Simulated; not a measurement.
# Run report: Mg3As, single-point calculation

The run: single-point calculation of Mg3As (P-6m2, 4 atoms in the cell). Method and program: DFT PBEsol, scalar-relativistic, plane waves, PAW, no spin polarisation.

The structure was made by swapping elements on the sites of another compound; it need not be a known phase. It belongs to a series of runs on one base structure; here: Sb replaced by As, lengths x 0.979, a random strain and shift of atoms within the space group. Figures and captions count atoms from 1; the log counts them from 0 in places.

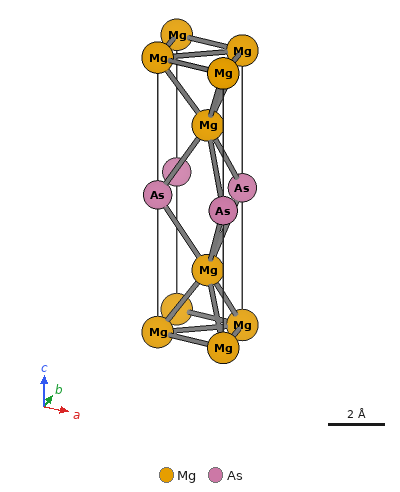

Figure 1. The structure (ball-and-stick view of the cell of the calculation, seen slightly off an axis).

### Input file
```yaml
crystal:
  lattice:
    - [3.2077166444, 0.0, 0.0]
    - [-1.6038583222, 2.7779641022, 0.0]
    - [0.0, 0.0, 10.2747776822]
  atoms:
    - { symbol: Mg, position: [0.0, 0.0, 0.0] }
    - { symbol: Mg, position: [0.66666667, 0.33333333, 0.7635021673] }
    - { symbol: Mg, position: [0.66666667, 0.33333333, 0.2364978327] }
    - { symbol: As, position: [0.0, 0.0, 0.5] }
basis:
  ecutwfc: 420
kpoints:
  mp_grid: { grid: [6, 6, 2] }
hamiltonian:
  xc: pbesol
scf:
  occupations: { method: gaussian, width: 0.1 }
output:
  forces: true
  stress: true
  eigenvalues: true
```

Machine: 1 thread of an x86-64 CPU, shared host.

Command:
```bash
dft run input.yaml --threads 1 --pin off --max-ram 1331MiB --backend cpu --events-out ev --progress --plain --runs-dir out
```

### Output
```
Engine: dft, x86_64-unknown-linux-gnu
Pseudopotentials: kind: paw
Pseudopotential: Mg, paw, valence charge 10, recommended cutoff 420 eV (normal), Mg.paw
Pseudopotential: As, paw, valence charge 15, recommended cutoff 420 eV (normal), As.paw
Functional definition: PBEsol
  exchange = pbesol_x
  correlation = pbesol_c
Crystal: 4 atoms, lattice volume = 91.558 Å³
Basis set: ecut = 420 eV, 1799 PW (Γ), exchange–correlation on 48×48×144 points (8 copies of the dense FFT grid, shifted against one another)
Bands: 27, of which v1, the nominal top of the filled ones, is band 23 counted from 1 (22 counted from 0)
Symmetry: 12 space group operations
Space group: P-6m2 (ITA 187), of the structure as read, at distance tolerance 4.5e-5 Å
k-points: 14 of 72 (time reversal used)
Non-local potential: Mg, projectors of the file, l = 0: 3, l = 1: 2, l = 2: 1
Non-local potential: As, projectors of the file, l = 0: 2, l = 1: 2, l = 2: 3, l = 3: 1
PAW form: soft (Blöchl's): semilocal exchange-correlation on the pseudo side does not see the compensation charge
PAW frozen core: Mg, regenerated for the run's functional, and the local potential with it (the file was generated under x = pbe(κ = 0.804, μ = 0.2195149727645171), c = pbe(β = 0.06672455060314922))
PAW frozen core: As, regenerated for the run's functional, and the local potential with it (the file was generated under x = pbe(κ = 0.804, μ = 0.2195149727645171), c = pbe(β = 0.06672455060314922))
PAW one-centre angular grid: Mg, 110 points (default); XC on 64 Gauss nodes
PAW one-centre angular grid: As, 590 points (default); XC on 64 Gauss nodes
Initial density: superposition of atomic densities (neutral atoms: chi_scale 0, normalization atom), corrected by the library's trained network
Initial wavefunctions: pseudopotential atomic-orbital guess
Functional: x = pbesol(κ = 0.804, μ = 0.12345679012345678), c = pbesol(β = 0.046)
SCF iter   1: F=—  HF=-10548.802601 eV  |F-HF|=—  |Δ(HF+E_count)|=         —  Δρ=4.54e-3  dr2=2.66e-1  ethr=1.77e-3  ⟨swp⟩=6.1  Hψ=1574  notcnv=0
preconditioner: auto → Resta (q_TF=auto, 2.424 Å⁻¹)  ε∞=4.9  [insulator: Δε(μ)=0.156 eV  Ē_g=6.481 eV  σ=0.100 eV  W_gap=0.60  n_scr=24 (ndim 8)  ℏωp=12.9 eV  f_vac=0.000  D(μ)=2.72/eV (n_scr^D=12)  ε∞_Penn≈4.9]
SCF iter   2: F=—  HF=-10548.781280 eV  |F-HF|=—  |Δ(HF+E_count)|=   2.13e-2  Δρ=3.82e-3  dr2=1.72e-1  ethr=5.91e-4  ⟨swp⟩=1.8  Hψ=506  notcnv=0  defer=4
preconditioner: auto → Kerker (q_TF=auto, 2.424 Å⁻¹)  [metal: Δε(μ)=0.103 eV  Ē_g=6.424 eV  σ=0.100 eV  W_gap=0.46  n_scr=24 (ndim 8)  ℏωp=12.9 eV  f_vac=0.000  D(μ)=5.04/eV (n_scr^D=52)]
SCF iter   3: F=—  HF=-10548.774758 eV  |F-HF|=—  |Δ(HF+E_count)|=   6.52e-3  Δρ=1.75e-3  dr2=2.07e-2  ethr=3.82e-4  ⟨swp⟩=1.5  Hψ=379  notcnv=0  defer=4
SCF iter   4: F=—  HF=-10548.774745 eV  |F-HF|=—  |Δ(HF+E_count)|=   1.23e-5  Δρ=1.89e-3  dr2=5.49e-2  ethr=4.60e-5  ⟨swp⟩=1.6  Hψ=439  notcnv=0  defer=4  recentre
SCF iter   5: F=—  HF=-10548.772273 eV  |F-HF|=—  |Δ(HF+E_count)|=   2.47e-3  Δρ=4.23e-4  dr2=1.07e-3  ethr=4.60e-5  ⟨swp⟩=1.2  Hψ=432  notcnv=0  defer=3
SCF iter   6: F=—  HF=-10548.772060 eV  |F-HF|=—  |Δ(HF+E_count)|=   2.13e-4  Δρ=6.62e-5  dr2=2.35e-5  ethr=2.38e-6  ⟨swp⟩=2.0  Hψ=490  notcnv=0  defer=3
SCF iter   7: F=—  HF=-10548.772048 eV  |F-HF|=—  |Δ(HF+E_count)|=   1.17e-5  Δρ=2.98e-5  dr2=6.17e-6  ethr=5.23e-8  ⟨swp⟩=2.1  Hψ=467  notcnv=0  defer=3
SCF iter   8: F=—  HF=-10548.772048 eV  |F-HF|=—  |Δ(HF+E_count)|=   3.47e-7  Δρ=1.59e-5  dr2=2.97e-6  ethr=1.37e-8  ⟨swp⟩=1.0  Hψ=371  notcnv=0  defer=3
SCF iter   9: F=—  HF=-10548.772048 eV  |F-HF|=—  |Δ(HF+E_count)|=   1.40e-7  Δρ=8.62e-6  dr2=1.01e-6  ethr=6.60e-9  ⟨swp⟩=1.6  Hψ=389  notcnv=0  defer=3
SCF iter  10: F=-10548.772048 eV  HF=-10548.772048 eV  |F-HF|=9.55e-8  |Δ(HF+E_count)|=   5.80e-8  Δρ=2.67e-6  dr2=9.99e-8  ethr=2.22e-10  ⟨swp⟩=5.8  Hψ=1384  notcnv=0
SCF 1 converged in 10 iterations: F = -10548.772048 eV  dr2 = 9.99e-8
  greatest PAW one-centre occupation: 1.000 electrons in one spin orbital (limit 2), on the Mg atom at site 0 (counted from 0), in its partial waves of l = 0
```

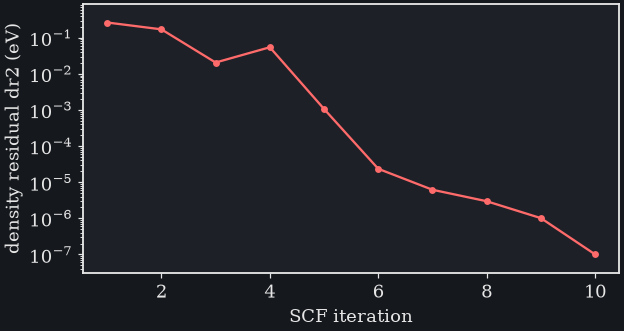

Figure 2. Convergence of the self-consistent field: density residual dr2 against the SCF iteration. The residual comes down, with one marked jump up, by a factor of about 2.5, at step 4.

```
SCF converged after 10 iterations
Free energy (F): -10548.772048 eV
Harris-Foulkes:  -10548.772048 eV  (|F-HF|=9.55e-8)
Internal energy: -10548.754019 eV  (E = F + TS)
E sigma→0 (E₀):  -10548.763033 eV
Entropy (-TS):   -0.018028 eV (-4.507 meV/atom)
Fermi energy:    6.494187 eV
--- Per-component energies (eV) ---
  E_band       = -1329.614478
  E_kinetic    = 324.620989
  E_local      = -6687.285749  (includes V_loc(G=0)·N_el)
  E_nonlocal   = -379.809759
  E_hartree    = 2724.273191
  E_xc         = -161.794969
  E_vxc        = -186.893447  (∫ρ·V_xc dr)
  E_paw        = -2636.160445  (= ΣΔE_a)
  E_vpaw       = 151.212189  (= ΣTr[D̂ρ^β])
  E_aug_tail   = 0.000002  (compensation charges beyond the density's cutoff)
  E_ewald      = -3733.740294
  E_core_change = 1.143015  (= ΣΔE_core)
  E_smearing   = -0.018028  (= −TS)
  E_closure    = -0.000000  (closes the sum)
  Σ components = -10548.772048   (vs F -10548.772048, Δ=0.00e0)
--- Forces (eV/Å), atoms counted from 1 ---
  atom   1  Mg     0.00000000    -0.00000000    -0.00000000
  atom   2  Mg     0.00000000     0.00000000    -1.10559983
  atom   3  Mg     0.00000000     0.00000000     1.10559983
  atom   4  As     0.00000000     0.00000000     0.00000000
  max |Σ_I F_I| component: 8.67e-17 eV/Å
--- Stress (GPa, compression-positive) ---
       -2.955538       0.000000       0.000000
        0.000000      -2.955538       0.000000
        0.000000       0.000000      -5.336145
  P = ⅓ Tr σ = -3.7491 GPa (-37.491 kbar)
--- Band table (eV; the first three rows and the last of 14) ---
  k-point 0: bands = ["-69.3199", "-69.3199", "-69.1779", "-36.2629", "-36.2607", "-36.2500", "-36.2500", "-36.2499", "-36.2499", "-36.1241", "-36.1054", "-36.1054", "-29.0723", "-29.0723", "-29.0347", "-29.0347", "-29.0319", "-5.3629", "-0.1675", "0.6222", "3.6598", "4.3551", "9.9469", "10.5788", "10.5788", "11.0699", "16.2721"]
  k-point 1: bands = ["-69.3199", "-69.3199", "-69.1779", "-36.2629", "-36.2607", "-36.2500", "-36.2500", "-36.2499", "-36.2499", "-36.1241", "-36.1054", "-36.1054", "-29.0723", "-29.0723", "-29.0347", "-29.0347", "-29.0319", "-5.3623", "-0.3826", "1.5465", "1.9718", "6.7453", "7.1523", "10.5788", "10.5788", "13.8760", "15.1046"]
  k-point 2: bands = ["-69.3194", "-69.3194", "-69.1775", "-36.2617", "-36.2601", "-36.2558", "-36.2557", "-36.2515", "-36.2514", "-36.1237", "-36.1111", "-36.1068", "-29.0726", "-29.0684", "-29.0363", "-29.0351", "-29.0297", "-4.9202", "0.3698", "1.1473", "4.1337", "4.8545", "7.9023", "9.8539", "10.3041", "11.5055", "12.7938"]
  k-point 13: bands = ["-69.3179", "-69.3179", "-69.1759", "-36.2669", "-36.2662", "-36.2661", "-36.2660", "-36.2583", "-36.2574", "-36.1222", "-36.1216", "-36.1212", "-29.0638", "-29.0637", "-29.0392", "-29.0392", "-29.0222", "-2.2999", "3.6820", "3.8604", "5.1931", "5.8692", "5.9546", "7.0578", "7.1217", "7.7323", "8.6656"]
```

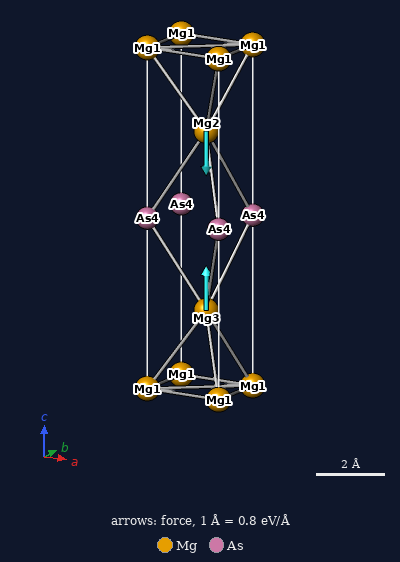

Figure 3. Forces on the atoms as teal arrows (ball-and-stick view of the cell of the calculation, seen slightly off an axis; atoms are numbered from 1 in the order of the input). The largest act on Mg2, Mg3 (1.11 eV/Å). The geometry is not a stationary point of this energy.

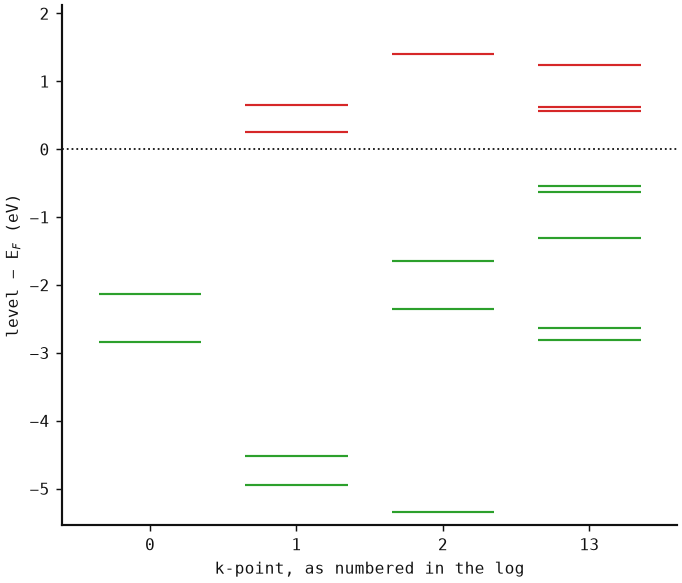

Figure 4. Kohn–Sham levels near the Fermi level (dotted) at the few k-points that the log prints; levels within 0.02 eV of each other stand side by side. The system is metallic on the full mesh.

### Results in brief

```json
{"quantity": "outcome", "value": "converged"}
{"quantity": "space group (tolerance 0.01 Å)", "value": "P-6m2 (187)"}
{"quantity": "electrons treated", "value": "45"}
{"quantity": "free energy", "value": "−10548.7720 eV"}
{"quantity": "Fermi energy", "value": "6.494 eV"}
{"quantity": "gap on the k-point mesh", "value": "none (metallic)"}
{"quantity": "pressure", "value": "−3.75 GPa"}
{"quantity": "largest force (length of the vector)", "value": "1.106 eV/Å"}
{"quantity": "wall time", "value": "6 s"}
{"quantity": "peak memory", "value": "0.34 GiB"}
```
